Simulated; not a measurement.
**Single-point calculation, with input and output: CdTe**

System: CdTe (F-43m, 2 atoms in the cell).
Method: DFT PBE, scalar-relativistic, plane waves, PAW, no spin polarisation.

The structure derives from a Materials Project entry. Figures and captions count atoms from 1; the log counts them from 0 in places.

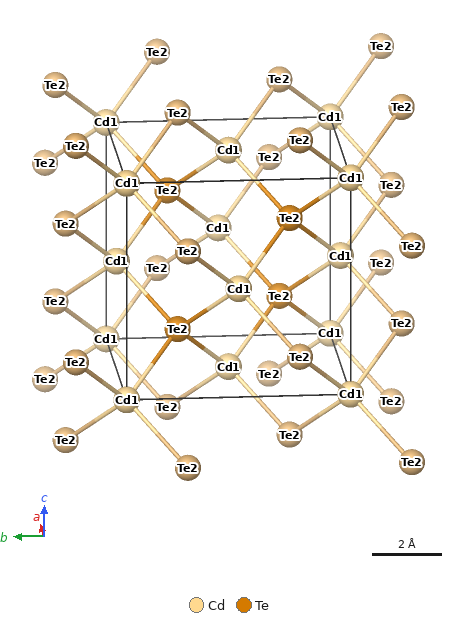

Fig. 1: The structure as given in the input (ball-and-stick view of the cell 4 times as large as that of the calculation, set on its symmetry axes, seen at an oblique angle; neighbours outside the cell are drawn fainter; atoms are numbered from 1 in the order of the input). An atom can appear more than once, as a periodic image. Near neighbours in the periodic cell (some may lie outside the picture): Cd has 4 Te at 2.84 Å; Te has 4 Cd at 2.84 Å.

Input
```yaml
crystal:
  lattice:
    - [0.0, 3.2821135562, 3.2821135562]
    - [3.2821135562, 0.0, 3.2821135562]
    - [3.2821135562, 3.2821135562, 0.0]
  atoms:
    - { symbol: Cd, position: [0.0, 0.0, 0.0] }
    - { symbol: Te, position: [0.25, 0.25, 0.25] }
basis:
  ecutwfc: 420
kpoints:
  mp_grid: { grid: [6, 6, 6] }
hamiltonian:
  xc: pbe
scf:
  occupations: { method: gaussian, width: 0.1 }
output:
  forces: true
  stress: true
  eigenvalues: true
```

Run as:
```bash
dft run input.yaml --threads 4 --pin off --max-ram 10240MiB --backend cpu --events-out ev --progress --plain --runs-dir out
```

The program's output
```
Engine: dft, x86_64-unknown-linux-gnu
Pseudopotentials: kind: paw
Pseudopotential: Cd, paw, valence charge 20, recommended cutoff 420 eV (normal), Cd.paw
Pseudopotential: Te, paw, valence charge 16, recommended cutoff 420 eV (normal), Te.paw
Functional definition: PBE
  parameter kappa = 0.804
  parameter beta = 0.06672455060314922
  exchange = pbe_x(kappa = kappa, mu = beta*pi^2/3)
  correlation = pbe_c(beta = beta)
Crystal: 2 atoms, lattice volume = 70.712 Å³
Basis set: ecut = 420 eV, 1411 PW (Γ), exchange–correlation on 64×64×64 points (8 copies of the dense FFT grid, shifted against one another)
Bands: 22, of which v1, the nominal top of the filled ones, is band 18 counted from 1 (17 counted from 0)
Symmetry: 24 space group operations
Space group: F-43m (ITA 216), of the structure as read, at distance tolerance 4.1e-5 Å
k-points: 16 of 216 (time reversal used)
Non-local potential: Cd, projectors of the file, l = 0: 3, l = 1: 2, l = 2: 2, l = 3: 1
Non-local potential: Te, projectors of the file, l = 0: 2, l = 1: 2, l = 2: 2, l = 3: 2
PAW form: soft (Blöchl's): semilocal exchange-correlation on the pseudo side does not see the compensation charge
PAW one-centre angular grid: Cd, 590 points (default); XC on 64 Gauss nodes
PAW one-centre angular grid: Te, 590 points (default); XC on 64 Gauss nodes
Initial density: superposition of atomic densities (neutral atoms: chi_scale 0, normalization atom), corrected by the library's trained network
Initial wavefunctions: pseudopotential atomic-orbital guess
Functional: x = pbe(κ = 0.804, μ = 0.2195149727645171), c = pbe(β = 0.06672455060314922)
SCF iter   1: F=—  HF=-15235.329267 eV  |F-HF|=—  |Δ(HF+E_count)|=         —  Δρ=1.35e-3  dr2=3.29e-3  ethr=1.77e-3  ⟨swp⟩=5.8  Hψ=1620  notcnv=0
preconditioner: auto → none  [insulator: Δε(μ)=0.634 eV  Ē_g=11.261 eV  σ=0.100 eV  W_gap=1.00  n_scr=14 (ndim 8)  ℏωp=18.7 eV  f_vac=0.200  D(μ)=0.00/eV (n_scr^D=0)  ε∞_Penn≈3.8]
SCF iter   2: F=—  HF=-15235.328623 eV  |F-HF|=—  |Δ(HF+E_count)|=   6.44e-4  Δρ=5.06e-4  dr2=1.87e-4  ethr=9.13e-6  ⟨swp⟩=2.1  Hψ=625  notcnv=0
SCF iter   3: F=—  HF=-15235.328687 eV  |F-HF|=—  |Δ(HF+E_count)|=   6.40e-5  Δρ=1.88e-4  dr2=2.64e-5  ethr=5.20e-7  ⟨swp⟩=3.0  Hψ=640  notcnv=0
SCF iter   4: F=—  HF=-15235.328696 eV  |F-HF|=—  |Δ(HF+E_count)|=   9.40e-6  Δρ=8.03e-5  dr2=6.81e-6  ethr=7.32e-8  ⟨swp⟩=2.2  Hψ=530  notcnv=0
SCF iter   5: F=—  HF=-15235.328709 eV  |F-HF|=—  |Δ(HF+E_count)|=   1.30e-5  Δρ=2.26e-5  dr2=4.39e-7  ethr=1.89e-8  ⟨swp⟩=2.0  Hψ=496  notcnv=0
SCF iter   6: F=-15235.328711 eV  HF=-15235.328711 eV  |F-HF|=3.41e-8  |Δ(HF+E_count)|=   1.76e-6  Δρ=2.89e-6  dr2=7.30e-9  ethr=2.78e-10  ⟨swp⟩=7.1  Hψ=1636  notcnv=0
SCF 1 converged in 6 iterations: F = -15235.328711 eV  dr2 = 7.30e-9
  greatest PAW one-centre occupation: 1.000 electrons in one spin orbital (limit 2), on the Cd atom at site 0 (counted from 0), in its partial waves of l = 0
SCF converged after 6 iterations
Free energy (F): -15235.328711 eV
Harris-Foulkes:  -15235.328711 eV  (|F-HF|=3.41e-8)
Internal energy: -15235.328711 eV  (E = F + TS)
E sigma→0 (E₀):  -15235.328711 eV
Entropy (-TS):   -0.000000 eV (-0.000 meV/atom)
Fermi energy:    7.269196 eV
--- Per-component energies (eV) ---
  E_band       = -805.323667
  E_kinetic    = 685.027156
  E_local      = -5502.656314  (includes V_loc(G=0)·N_el)
  E_nonlocal   = -276.744117
  E_hartree    = 2767.597516
  E_xc         = -300.735899
  E_vxc        = -325.370854  (∫ρ·V_xc dr)
  E_paw        = -8745.988683  (= ΣΔE_a)
  E_vpaw       = -920.777001  (= ΣTr[D̂ρ^β])
  E_aug_tail   = -0.000169  (compensation charges beyond the density's cutoff)
  E_ewald      = -3861.828201
  E_smearing   = -0.000000  (= −TS)
  E_closure    = -0.000000  (closes the sum)
  Σ components = -15235.328711   (vs F -15235.328711, Δ=0.00e0)
--- Forces (eV/Å), atoms counted from 1 ---
  atom   1  Cd     0.00000000    -0.00000000    -0.00000000
  atom   2  Te    -0.00000000    -0.00000000     0.00000000
  max |Σ_I F_I| component: 1.30e-16 eV/Å
--- Stress (GPa, compression-positive) ---
        0.931002      -0.000000      -0.000000
        0.000000       0.931002       0.000000
       -0.000000       0.000000       0.931002
  P = ⅓ Tr σ = 0.9310 GPa (9.310 kbar)
--- Band table (eV; the first three rows and the last of 16) ---
  k-point 0: bands = ["-95.0981", "-56.1605", "-56.1605", "-56.1605", "-29.0013", "-29.0013", "-29.0013", "-28.9946", "-28.9946", "-4.0276", "-1.2240", "-1.2240", "-1.2240", "-0.9906", "-0.9906", "6.9332", "6.9332", "6.9332", "7.5892", "11.5726", "11.5726", "11.5726"]
  k-point 1: bands = ["-95.0981", "-56.1605", "-56.1605", "-56.1605", "-29.0013", "-29.0012", "-29.0012", "-28.9945", "-28.9945", "-3.9364", "-1.2073", "-1.2073", "-1.1443", "-0.9915", "-0.9915", "5.2478", "6.7234", "6.7234", "8.6979", "11.6460", "11.8937", "11.8937"]
  k-point 2: bands = ["-95.0981", "-56.1605", "-56.1605", "-56.1605", "-29.0013", "-29.0011", "-29.0011", "-28.9945", "-28.9945", "-3.7547", "-1.1784", "-1.1784", "-0.9879", "-0.9879", "-0.8870", "3.5078", "6.3692", "6.3692", "8.8164", "12.1780", "12.1780", "13.0850"]
  k-point 15: bands = ["-95.0981", "-56.1605", "-56.1605", "-56.1605", "-29.0015", "-29.0010", "-29.0008", "-28.9946", "-28.9943", "-3.5566", "-1.1059", "-1.1048", "-1.0319", "-0.9788", "-0.4890", "2.9002", "4.8681", "4.9674", "10.5775", "10.7643", "13.5471", "13.8688"]
```

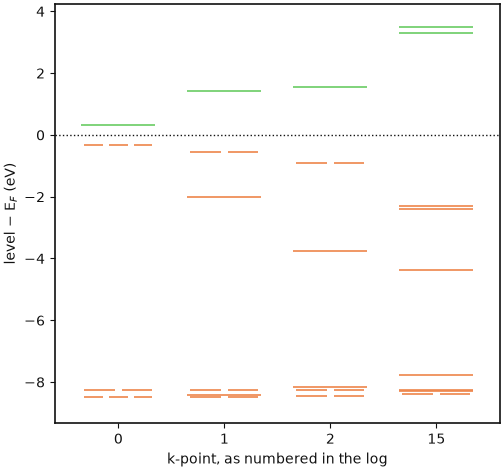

Fig. 2: Kohn–Sham levels near the Fermi level (dotted) at the few k-points that the log prints; levels within 0.02 eV of each other stand side by side. Among these points the highest filled and lowest empty levels are 0.66 eV apart, which is the gap on the mesh.

Key numbers

| quantity | value |
| --- | --- |
| outcome | converged |
| space group (tolerance 0.01 Å) | F-43m (216) |
| electrons treated | 36 |
| free energy | −15235.3287 eV |
| Fermi energy | 7.269 eV |
| gap on the k-point mesh | 0.66 eV |
| pressure | 0.93 GPa |
| largest force (length of the vector) | under 0.001 eV/Å |
| hardware | 4 threads of Intel Xeon (Granite Rapids), 192 GiB of memory available, shared host |
| peak memory | 0.39 GiB |
